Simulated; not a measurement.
**Single-point calculation of Ba**

The run: single-point calculation of Ba (R-3m, 1 atom in the cell). Method and program: DFT PBEsol, scalar-relativistic, plane waves, PAW, no spin polarisation.

The structure derives from a Materials Project entry. Figures and captions count atoms from 1; the log counts them from 0 in places.

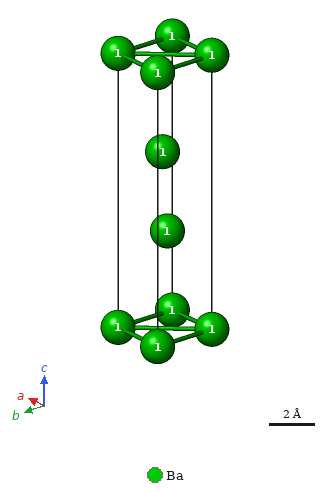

Fig. 1: The structure (ball-and-stick view of the cell 3 times as large as that of the calculation, set on its symmetry axes, seen at an oblique angle; atoms are numbered from 1 in the order of the input). Near neighbours in the crystal (not all of them lie inside the picture): Ba has 6 Ba at 4.18 Å.

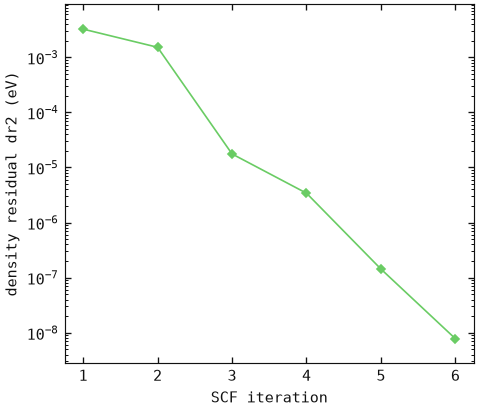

Fig. 2: Convergence of the self-consistent field: density residual dr2 against the SCF iteration. The residual falls at every step.

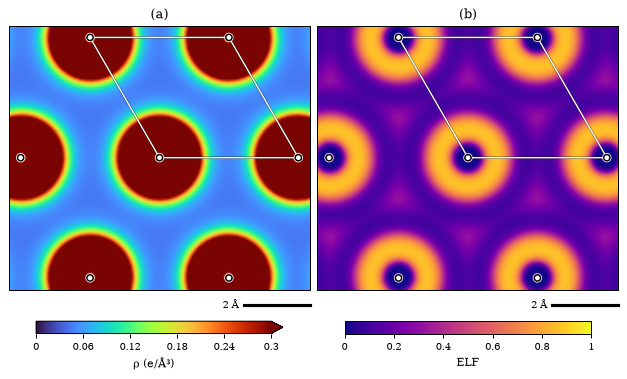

Fig. 3: (a) valence pseudo-density; (b) electron localisation function on the (001) plane of the conventional cell. Circles mark the nuclei in the plane (Ba). The section cuts through Ba sites. Ba–Ba (4.18 Å): the density is about 0.05 e/Å³ at the midpoint; the ELF is about 0.10 at the midpoint (no localised pair between them). Away from the nuclei the density in this plane falls to 0.04 e/Å³ at its lowest. The strong features right at Ba lie inside the PAW spheres (semicore, d or f shells) and say nothing about bonding. In a PAW calculation such maps are meaningful between the atoms, not at the nuclei.

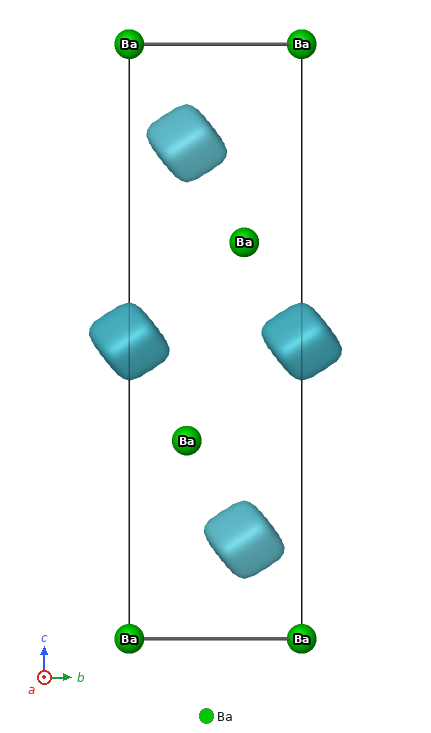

Fig. 4: Isosurface of the electron localisation function at 0.5 (cyan), seen along the a axis. Core shells and regions of very low density are left out. Sticks mark near contacts. The outline is the cell set on symmetry axes. Profiles from the grid: Ba–Ba (4.18 Å): the ELF is about 0.10 at the midpoint; no localised pair between them.

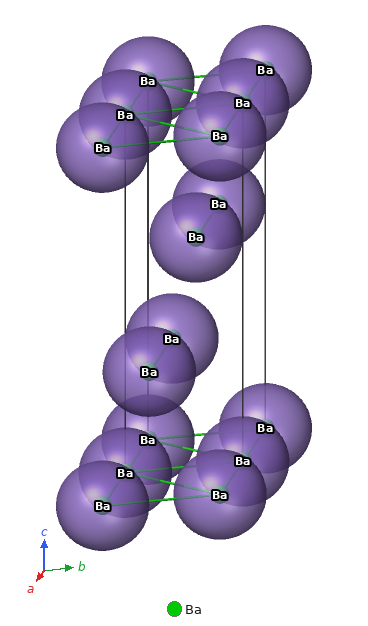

Fig. 5: Isosurface of the valence electron density at 0.1 e/Å³ (purple), seen slightly off an axis. Sticks mark near contacts. The outline is the cell set on symmetry axes. At this value the density breaks into separate islands; it holds about 80 % of the electrons treated as valence (semicore included). It is pinched off along the Ba–Ba (4.18 Å) contacts. On the grid the lowest density along these lines, outside the cores, is 0.05 e/Å³ (Ba–Ba, 4.18 Å).

The input and output of the run follow.

The input:
```yaml
crystal:
  lattice:
    - [0.4328382789, 3.392079019, 3.392079019]
    - [3.392079019, 0.4328382789, 3.392079019]
    - [3.392079019, 3.392079019, 0.4328382789]
  atoms:
    - { symbol: Ba, position: [0.0, 0.0, 0.0] }
basis:
  ecutwfc: 420
kpoints:
  mp_grid: { grid: [14, 14, 14] }
hamiltonian:
  xc: pbesol
  pseudopotentials: { kind: paw }
scf:
  occupations: { method: gaussian, width: 0.15 }
output:
  forces: true
  stress: true
  eigenvalues: true
  write_density: true
  write_potential: true
  elf: true
  volumetric_format: npy
```

Command:
```bash
dft run input.yaml --threads 1 --pin off --max-ram 2048MiB --backend cpu --events-out ev --progress --plain --runs-dir out
```

Output:
```
Engine: dft, aarch64-unknown-linux-gnu
Pseudopotentials: kind: paw
Pseudopotential: Ba, paw, valence charge 10, recommended cutoff 420 eV (normal), Ba.paw
Functional definition: PBEsol
  exchange = pbesol_x
  correlation = pbesol_c
Crystal: 1 atoms, lattice volume = 63.200 Å³
Basis set: ecut = 420 eV, 1213 PW (Γ), exchange–correlation on 72×72×72 points (8 copies of the dense FFT grid, shifted against one another)
Bands: 9, of which v1, the nominal top of the filled ones, is band 5 counted from 1 (4 counted from 0)
Symmetry: 12 space group operations
Space group: R-3m (ITA 166), of the structure as read, at distance tolerance 4.0e-5 Å
k-points: 288 of 2744
Non-local potential: Ba, projectors of the file, l = 0: 3, l = 1: 2, l = 2: 2, l = 3: 2
PAW form: soft (Blöchl's): semilocal exchange-correlation on the pseudo side does not see the compensation charge
PAW frozen core: Ba, regenerated for the run's functional, and the local potential with it (the file was generated under x = pbe(κ = 0.804, μ = 0.2195149727645171), c = pbe(β = 0.06672455060314922))
PAW one-centre angular grid: Ba, 194 points (default); XC on 64 Gauss nodes
Initial density: superposition of atomic densities (neutral atoms: chi_scale 0, normalization atom), corrected by the library's trained network
Initial wavefunctions: pseudopotential atomic-orbital guess
Functional: x = pbesol(κ = 0.804, μ = 0.12345679012345678), c = pbesol(β = 0.046)
SCF iter   1: F=—  HF=-5862.492656 eV  |F-HF|=—  |Δ(HF+E_count)|=         —  Δρ=1.87e-3  dr2=3.25e-3  ethr=1.77e-3  ⟨swp⟩=7.2  Hψ=24707  notcnv=0
preconditioner: auto → Kerker (q_TF=auto, 2.006 Å⁻¹)  [metal: Δε(μ)=0.008 eV  Ē_g=2.707 eV  σ=0.150 eV  W_gap=0.03  n_scr=14 (ndim 8)  ℏωp=6.6 eV  f_vac=0.000  D(μ)=1.90/eV (n_scr^D=14)]
SCF iter   2: F=—  HF=-5862.492474 eV  |F-HF|=—  |Δ(HF+E_count)|=   1.82e-4  Δρ=1.17e-3  dr2=1.52e-3  ethr=3.25e-5  ⟨swp⟩=1.2  Hψ=5102  notcnv=0
SCF iter   3: F=—  HF=-5862.492249 eV  |F-HF|=—  |Δ(HF+E_count)|=   2.25e-4  Δρ=1.80e-4  dr2=1.76e-5  ethr=1.52e-5  ⟨swp⟩=1.8  Hψ=3484  notcnv=0
SCF iter   4: F=—  HF=-5862.492253 eV  |F-HF|=—  |Δ(HF+E_count)|=   4.23e-6  Δρ=6.19e-5  dr2=3.41e-6  ethr=1.76e-7  ⟨swp⟩=2.1  Hψ=3513  notcnv=0
SCF iter   5: F=—  HF=-5862.492254 eV  |F-HF|=—  |Δ(HF+E_count)|=   8.23e-7  Δρ=1.22e-5  dr2=1.43e-7  ethr=3.41e-8  ⟨swp⟩=1.6  Hψ=3260  notcnv=0
SCF iter   6: F=-5862.492254 eV  HF=-5862.492254 eV  |F-HF|=8.80e-10  |Δ(HF+E_count)|=   4.99e-8  Δρ=2.61e-6  dr2=7.77e-9  ethr=1.00e-9  ⟨swp⟩=9.3  Hψ=20704  notcnv=0
SCF 1 converged in 6 iterations: F = -5862.492254 eV  dr2 = 7.77e-9
  greatest PAW one-centre occupation: 0.959 electrons in one spin orbital (limit 2), on the Ba atom at site 0 (counted from 0), in its partial waves of l = 0
SCF converged after 6 iterations
Free energy (F): -5862.492254 eV
Harris-Foulkes:  -5862.492254 eV  (|F-HF|=8.80e-10)
Internal energy: -5862.470939 eV  (E = F + TS)
E sigma→0 (E₀):  -5862.481596 eV
Entropy (-TS):   -0.021315 eV (-21.315 meV/atom)
Fermi energy:    5.690363 eV
--- Per-component energies (eV) ---
  E_band       = -86.205230
  E_kinetic    = 166.552057
  E_local      = -386.244553  (includes V_loc(G=0)·N_el)
  E_nonlocal   = 58.507971
  E_hartree    = 122.590305
  E_xc         = -165.031018
  E_vxc        = -133.220168  (∫ρ·V_xc dr)
  E_paw        = -5140.497062  (= ΣΔE_a)
  E_vpaw       = -36.980964  (= ΣTr[D̂ρ^β])
  E_aug_tail   = -0.000002  (compensation charges beyond the density's cutoff)
  E_ewald      = -518.500069
  E_core_change = 0.151433  (= ΣΔE_core)
  E_smearing   = -0.021315  (= −TS)
  E_closure    = 0.000000  (closes the sum)
  Σ components = -5862.492254   (vs F -5862.492254, Δ=0.00e0)
--- Forces (eV/Å), atoms counted from 1 ---
  atom   1  Ba    -0.00000000    -0.00000000    -0.00000000
  max |Σ_I F_I| component: 8.22e-33 eV/Å
--- Stress (GPa, compression-positive) ---
       -0.393977      -1.263464      -1.263464
       -1.263464      -0.393977      -1.263464
       -1.263464      -1.263464      -0.393977
  P = ⅓ Tr σ = -0.3940 GPa (-3.940 kbar)
--- Band table (eV; the first three rows and the last of 288) ---
  k-point 0: bands = ["-23.1834", "-8.2069", "-8.0227", "-8.0227", "2.9610", "6.4985", "7.7782", "7.7782", "9.4014"]
  k-point 1: bands = ["-23.1802", "-8.2064", "-8.0581", "-8.0297", "3.0641", "6.5570", "7.6105", "7.8640", "9.1094"]
  k-point 2: bands = ["-23.1712", "-8.2073", "-8.1532", "-8.0494", "3.3561", "6.7124", "7.2494", "8.1104", "8.6670"]
  k-point 287: bands = ["-23.1688", "-8.4657", "-8.0402", "-8.0402", "4.4315", "6.1162", "7.6197", "7.6197", "10.1514"]
```

Key numbers:

| quantity | value |
| --- | --- |
| outcome | converged |
| space group (tolerance 0.01 Å) | R-3m (166) |
| electrons treated | 10 |
| free energy | −5862.4923 eV |
| Fermi energy | 5.690 eV |
| gap on the k-point mesh | none (metallic) |
| pressure | −0.39 GPa |
| largest force (length of the vector) | under 0.001 eV/Å |
| hardware | 1 thread of Arm Neoverse N1, 98 GiB of memory available, shared host |
| wall time | 24 s |
| peak memory | 0.45 GiB |
